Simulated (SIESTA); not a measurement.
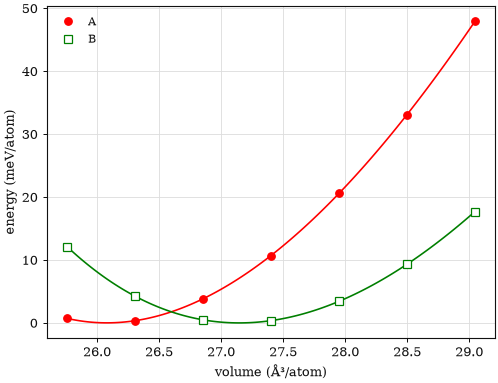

The figure compares two calculations of the energy against volume, each curve from its own zero. The first is for CuI, space group P4/nmm (No. 129).

The cell holds 4 atoms.

Computed with SIESTA 5.4.2: DFT in numerical atomic orbitals with pseudopotentials, no spin polarisation; energies at scaled volumes of the given cell, shape and fractions fixed, counted from the fit's minimum, third-order Birch-Murnaghan fit. Level: PBEsol.

```json
{"setting": "k mesh", "value": "7×7×4"}
{"setting": "occupations", "value": "Fermi–Dirac"}
{"setting": "smearing width", "value": "0.05 eV"}
{"setting": "potentials", "value": "PseudoDojo 0.4 standard, converted to PSML, two zetas on semicore shells"}
{"setting": "program settings", "value": "basis DZP, mesh cutoff 800 Ry"}
```

In the second, the level changes from PBEsol to LDA.

> Which of A and B is the second calculation, and what did the change do?

A. The equilibrium volume falls from 27.15 to 26.08 Å³/atom (−3.9 %) and the bulk modulus rises from 49.1 to 56.4 GPa (+15 %).

For both, limits of the calculation: mulliken charges of long orbitals; short basis over semicore shells; shape and atomic fractions are frozen while scaling, which makes layered, chain and framework solids too stiff.

V0 and the bulk modulus come from third-order Birch–Murnaghan fits.

Wall times with 4 atoms in the input: LDA single point (7 runs), 33 to 35 s each; PBEsol single point (7 runs), 45 to 53 s each; LDA equation of state, 4 min; PBEsol equation of state, 5.6 min. They ran on one thread of Intel Xeon 6975P-C (Granite Rapids) or Intel Xeon Platinum 8488C (Sapphire Rapids). Each time covers all that its run computed. The hosts were shared, so the times are rough.
